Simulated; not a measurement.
# LaSb2Au: the band gap up the ladder of functionals

How large is the gap of the published phase of LaSb2Au (P4/nmm), if it has one, with PBE, r2SCAN? One geometry serves all levels.

Program: an electronic-structure code. PAW datasets, plane waves. No spin polarisation and no zero-point or thermal motion.

## (1) Starting point

The cell was relaxed beforehand with r2SCAN.

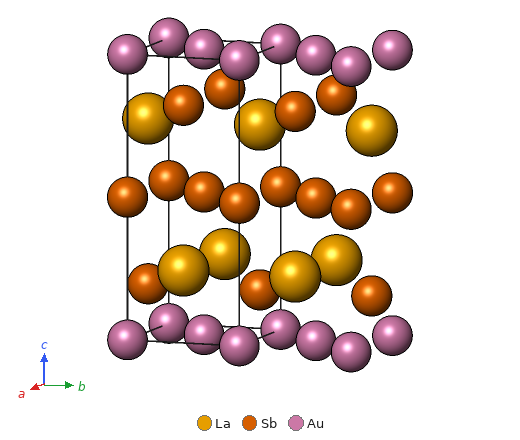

The cell seen slightly off an axis (lanthanum amber, antimony orange, gold pink). 1×2×1 cells are drawn.

Coordinates:

```
CELL_PARAMETERS angstrom
4.44050 0.00000 0.00000
0.00000 4.44050 0.00000
0.00000 0.00000 10.75419
ATOMIC_POSITIONS crystal
La 0.50000 0.00000 0.74642
La 0.00000 0.50000 0.25358
Sb 0.50000 0.00000 0.16780
Sb 0.00000 0.50000 0.83220
Sb 0.00000 0.00000 0.50000
Sb 0.50000 0.50000 0.50000
Au 0.00000 0.00000 0.00000
Au 0.50000 0.50000 0.00000
```

## (2) PBE band path

File input.yaml:

```yaml
crystal:
  lattice:
    - [4.4404974879, 0.0, 0.0]
    - [0.0, 4.4404974879, 0.0]
    - [0.0, 0.0, 10.7541934542]
  atoms:
    - { symbol: La, position: [0.5, 0.0, 0.7464150725] }
    - { symbol: La, position: [0.0, 0.5, 0.2535849275] }
    - { symbol: Sb, position: [0.5, 0.0, 0.1678000479] }
    - { symbol: Sb, position: [0.0, 0.5, 0.8321999521] }
    - { symbol: Sb, position: [0.0, 0.0, 0.5] }
    - { symbol: Sb, position: [0.5, 0.5, 0.5] }
    - { symbol: Au, position: [0.0, 0.0, 0.0] }
    - { symbol: Au, position: [0.5, 0.5, 0.0] }
kpoints:
  mp_grid: { grid: [6, 6, 4] }
  band_path:
    path:
      - [[0.0, 0.0, 0.0], [8.481876692075e-52, 0.5, 0.0], [0.5, 0.5, 0.0], [0.0, 0.0, 0.0], [0.0, 0.0, 0.5], [8.481876692075e-52, 0.5, 0.5], [0.5, 0.5, 0.5], [0.0, 0.0, 0.5]]
      - [[8.481876692075e-52, 0.5, 0.0], [8.481876692075e-52, 0.5, 0.5]]
      - [[0.5, 0.5, 0.0], [0.5, 0.5, 0.5]]
    npoints: 10
hamiltonian:
  xc: pbe
scf:
  occupations: { method: fermi_dirac, width: 0.02 }
  n_extra_bands: 6
output:
  forces: true
  stress: true
  eigenvalues: true
```

Run with:

```
$ dft run input.yaml --threads 4 --pin off --max-ram 7372MiB --backend cpu --events-out ev --progress --plain --runs-dir out
```

The program printed:

```text
Warning: RAYON_NUM_THREADS=4 ignored (pool sized by the plan → 4); use --threads N
scf.n_extra_bands = 6 over 60 filled bands (N_el = 120.0): the run solves 66 bands
Engine: dft, aarch64-unknown-linux-gnu
Pseudopotentials: kind: paw
Pseudopotential: La, paw, valence charge 11, recommended cutoff 420 eV (normal), La.paw
Pseudopotential: Sb, paw, valence charge 15, recommended cutoff 420 eV (normal), Sb.paw
Pseudopotential: Au, paw, valence charge 19, recommended cutoff 420 eV (normal), Au.paw
Functional definition: PBE
  parameter kappa = 0.804
  parameter beta = 0.06672455060314922
  exchange = pbe_x(kappa = kappa, mu = beta*pi^2/3)
  correlation = pbe_c(beta = beta)
Crystal: 8 atoms, lattice volume = 212.051 Å³
Basis set: ecut = 420 eV, 4211 PW (Γ), exchange–correlation on 60×60×144 points (8 copies of the dense FFT grid, shifted against one another)
Bands: 66, of which v1, the nominal top of the filled ones, is band 60 counted from 1 (59 counted from 0)
Symmetry: 16 space group operations
Space group: P4/nmm (ITA 129), of the structure as read, at distance tolerance 6.0e-5 Å
k-points: 30 of 144
Non-local potential: La, projectors of the file, l = 0: 3, l = 1: 2, l = 2: 2, l = 3: 3
Non-local potential: Sb, projectors of the file, l = 0: 2, l = 1: 2, l = 2: 2, l = 3: 2
Non-local potential: Au, projectors of the file, l = 0: 3, l = 1: 2, l = 2: 2, l = 3: 1
PAW form: soft (Blöchl's): semilocal exchange-correlation on the pseudo side does not see the compensation charge
PAW one-centre angular grid: La, 590 points (default); XC on 64 Gauss nodes
PAW one-centre angular grid: Sb, 590 points (default); XC on 64 Gauss nodes
PAW one-centre angular grid: Au, 590 points (default); XC on 64 Gauss nodes
Initial density: superposition of atomic densities (neutral atoms: chi_scale 0, normalization atom), corrected by the library's trained network
Initial wavefunctions: pseudopotential atomic-orbital guess
Functional: x = pbe(κ = 0.804, μ = 0.2195149727645171), c = pbe(β = 0.06672455060314922)
SCF iter   1: F=—  HF=-64742.993639 eV  |F-HF|=—  |Δ(HF+E_count)|=         —  Δρ=2.68e-3  dr2=2.09e-2  ethr=1.77e-3  ⟨swp⟩=8.5  Hψ=8055  notcnv=0
preconditioner: auto → Kerker (q_TF=auto, 2.481 Å⁻¹)  [metal: Δε(μ)=0.018 eV  Ē_g=8.217 eV  σ=0.020 eV  W_gap=0.23  n_scr=56 (ndim 8)  ℏωp=19.8 eV  f_vac=0.000  D(μ)=2.89/eV (n_scr^D=16)]
SCF iter   2: F=—  HF=-64742.997519 eV  |F-HF|=—  |Δ(HF+E_count)|=   3.88e-3  Δρ=1.53e-3  dr2=4.93e-3  ethr=1.74e-5  ⟨swp⟩=3.0  Hψ=5725  notcnv=0  defer=35
SCF iter   3: F=—  HF=-64742.998764 eV  |F-HF|=—  |Δ(HF+E_count)|=   1.25e-3  Δρ=3.98e-4  dr2=1.02e-3  ethr=4.11e-6  ⟨swp⟩=3.0  Hψ=3068  notcnv=0  defer=35
SCF iter   4: F=—  HF=-64742.998784 eV  |F-HF|=—  |Δ(HF+E_count)|=   2.05e-5  Δρ=1.35e-4  dr2=3.17e-4  ethr=8.51e-7  ⟨swp⟩=2.1  Hψ=3051  notcnv=0  defer=35
SCF iter   5: F=—  HF=-64742.998765 eV  |F-HF|=—  |Δ(HF+E_count)|=   1.97e-5  Δρ=7.11e-5  dr2=1.18e-4  ethr=2.64e-7  ⟨swp⟩=1.7  Hψ=2466  notcnv=0  defer=35
SCF iter   6: F=—  HF=-64742.998757 eV  |F-HF|=—  |Δ(HF+E_count)|=   7.65e-6  Δρ=2.94e-5  dr2=2.13e-5  ethr=9.83e-8  ⟨swp⟩=2.0  Hψ=2181  notcnv=0  defer=35
SCF iter   7: F=—  HF=-64742.998705 eV  |F-HF|=—  |Δ(HF+E_count)|=   5.23e-5  Δρ=1.48e-5  dr2=2.85e-6  ethr=1.78e-8  ⟨swp⟩=2.0  Hψ=2384  notcnv=0  defer=35
SCF iter   8: F=—  HF=-64742.998705 eV  |F-HF|=—  |Δ(HF+E_count)|=   1.59e-7  Δρ=4.90e-6  dr2=1.38e-7  ethr=2.37e-9  ⟨swp⟩=2.0  Hψ=3506  notcnv=0  defer=35
SCF iter   9: F=-64742.998705 eV  HF=-64742.998705 eV  |F-HF|=9.60e-9  |Δ(HF+E_count)|=   6.14e-9  Δρ=1.69e-6  dr2=1.31e-8  ethr=8.33e-11  ⟨swp⟩=10.8  Hψ=10218  notcnv=0
SCF 1 converged in 9 iterations: F = -64742.998705 eV  dr2 = 1.31e-8
NSCF: frozen V_eff on 93 k-points
SCF converged after 9 iterations
Free energy (F): -64742.998705 eV
Harris-Foulkes:  -64742.998705 eV  (|F-HF|=9.60e-9)
Internal energy: -64742.995456 eV  (E = F + TS)
E sigma→0 (E₀):  -64742.997080 eV
Entropy (-TS):   -0.003249 eV (-0.406 meV/atom)
Fermi energy:    12.890931 eV
--- Per-component energies (eV) ---
  E_band       = -1246.832812
  E_kinetic    = 2423.707483
  E_local      = -13851.879955  (includes V_loc(G=0)·N_el)
  E_nonlocal   = 1790.861479
  E_hartree    = 6230.389486
  E_xc         = -1290.624452
  E_vxc        = -1233.842025  (∫ρ·V_xc dr)
  E_paw        = -48552.550373  (= ΣΔE_a)
  E_vpaw       = -2836.474008  (= ΣTr[D̂ρ^β])
  E_aug_tail   = 0.002832  (compensation charges beyond the density's cutoff)
  E_ewald      = -11492.901956
  E_smearing   = -0.003249  (= −TS)
  E_closure    = -0.000000  (closes the sum)
  Σ components = -64742.998705   (vs F -64742.998705, Δ=0.00e0)
--- Forces (eV/Å), atoms counted from 1 ---
  atom   1  La    -0.00000000     0.00000000     0.01205446
  atom   2  La     0.00000000     0.00000000    -0.01205446
  atom   3  Sb     0.00000000     0.00000000     0.22431321
  atom   4  Sb     0.00000000     0.00000000    -0.22431321
  atom   5  Sb     0.00000000     0.00000000    -0.00000000
  atom   6  Sb    -0.00000000     0.00000000    -0.00000000
  atom   7  Au    -0.00000000     0.00000000     0.00000000
  atom   8  Au    -0.00000000     0.00000000    -0.00000000
  max |Σ_I F_I| component: 6.94e-18 eV/Å
--- Stress (GPa, compression-positive) ---
        0.958176      -0.000000       0.000000
       -0.000000       0.958176      -0.000000
        0.000000      -0.000000       0.139630
  P = ⅓ Tr σ = 0.6853 GPa (6.853 kbar)
--- Band table (eV; the first three rows and the last of 30) ---
  k-point 0: bands = ["-92.7517", "-92.7497", "-44.2387", "-44.2319", "-44.1972", "-44.1972", "-44.1595", "-44.1595", "-19.7714", "-19.7706", "-16.0492", "-15.9835", "-15.8944", "-15.8287", "-15.8276", "-15.8276", "-15.8231", "-15.8229", "-15.8196", "-15.8196", "-15.8191", "-15.8191", "-15.8020", "-15.7934", "-15.7929", "-15.7857", "-15.7857", "-15.7808", "-15.7790", "-15.7207", "-3.6597", "-3.5723", "-3.4661", "-3.4661", "-3.4641", "-3.4641", "1.7299", "2.5958", "3.1801", "6.7017", "6.9357", "7.2669", "7.4817", "7.5279", "7.5279", "8.6409", "8.7761", "8.7761", "9.3972", "9.5549", "9.9416", "9.9416", "9.9611", "10.3031", "11.3307", "11.3307", "11.6905", "12.1392", "12.9390", "13.3498", "13.3498", "14.1196", "14.3849", "14.7185", "14.7185", "14.7205"]
  k-point 1: bands = ["-92.7517", "-92.7497", "-44.2387", "-44.2319", "-44.1972", "-44.1972", "-44.1595", "-44.1595", "-19.7713", "-19.7707", "-16.0491", "-15.9835", "-15.8944", "-15.8287", "-15.8276", "-15.8276", "-15.8231", "-15.8229", "-15.8197", "-15.8197", "-15.8190", "-15.8190", "-15.8019", "-15.7934", "-15.7929", "-15.7857", "-15.7857", "-15.7808", "-15.7790", "-15.7207", "-3.6488", "-3.5840", "-3.4673", "-3.4673", "-3.4628", "-3.4628", "1.7862", "2.4645", "3.2573", "6.7034", "6.8824", "7.3625", "7.4817", "7.5269", "7.5269", "8.6284", "8.7767", "8.7767", "9.2020", "9.5549", "9.9532", "9.9532", "10.2095", "10.3031", "11.3024", "11.3024", "11.7952", "11.9359", "12.8915", "13.3711", "13.3711", "13.9166", "14.4651", "14.6940", "14.6940", "14.7406"]
  k-point 2: bands = ["-92.7517", "-92.7497", "-44.2387", "-44.2319", "-44.1972", "-44.1972", "-44.1595", "-44.1595", "-19.7710", "-19.7710", "-16.0491", "-15.9835", "-15.8944", "-15.8287", "-15.8276", "-15.8276", "-15.8230", "-15.8230", "-15.8198", "-15.8198", "-15.8189", "-15.8189", "-15.8019", "-15.7934", "-15.7929", "-15.7857", "-15.7857", "-15.7808", "-15.7790", "-15.7207", "-3.6307", "-3.6028", "-3.4681", "-3.4681", "-3.4621", "-3.4621", "1.8625", "2.3301", "3.3175", "6.7052", "6.8437", "7.4481", "7.4817", "7.5258", "7.5258", "8.6161", "8.7773", "8.7773", "9.0597", "9.5549", "9.9653", "9.9653", "10.3031", "10.4249", "11.2743", "11.2743", "11.7257", "11.9235", "12.8159", "13.3928", "13.3928", "13.7466", "14.4920", "14.6688", "14.6688", "14.7583"]
  k-point 29: bands = ["-92.7507", "-92.7507", "-44.2353", "-44.2353", "-44.2007", "-44.2007", "-44.1564", "-44.1564", "-19.7544", "-19.7544", "-15.9613", "-15.9613", "-15.9343", "-15.9343", "-15.8317", "-15.8317", "-15.8219", "-15.8219", "-15.8213", "-15.8213", "-15.8199", "-15.8199", "-15.7896", "-15.7896", "-15.7819", "-15.7819", "-15.7746", "-15.7746", "-15.7402", "-15.7402", "-3.6521", "-3.6521", "-3.6516", "-3.6516", "-3.5192", "-3.5192", "3.3376", "3.3376", "4.1974", "4.1974", "6.8156", "6.8156", "8.0593", "8.0593", "8.1648", "8.1648", "8.3502", "8.3502", "8.6195", "8.6195", "9.1025", "9.1025", "10.5108", "10.5108", "10.7204", "10.7204", "10.9616", "10.9616", "11.1971", "11.1971", "14.5265", "14.5265", "14.5718", "14.5718", "14.7351", "14.7351"]
```

Wall time 19 s (4 threads of Arm Neoverse V1, shared host); peak memory 1 GiB.

Levels at the named points, in eV from the top of band v (v: the last filled band by count, c: the next):

```
point    v−1      v      c    c+1
    Γ  -0.45  -0.04  -0.04   0.73
    X  -1.25  -1.25  -0.91  -0.91
    M  -2.16  -2.16   1.06   1.06
    Z  -0.58   0.00   0.00   0.35
    R  -1.05  -1.05  -0.46  -0.46
    A  -2.20  -2.20   1.13   1.13
```

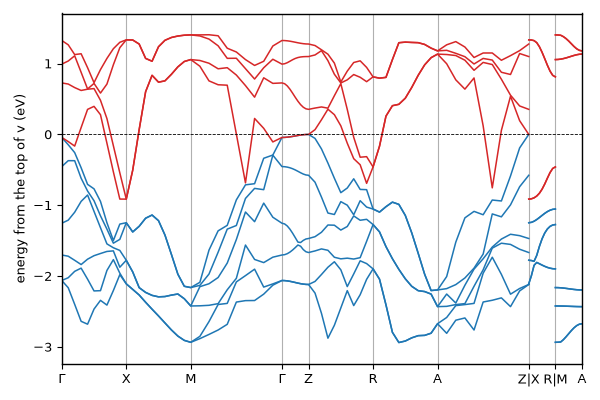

PBE bands near the gap: v and below blue, c and above red.

At the PBE level the bands overlap by 0.91 eV: a metal or semimetal.

(Part 1 of 2 ends here.)
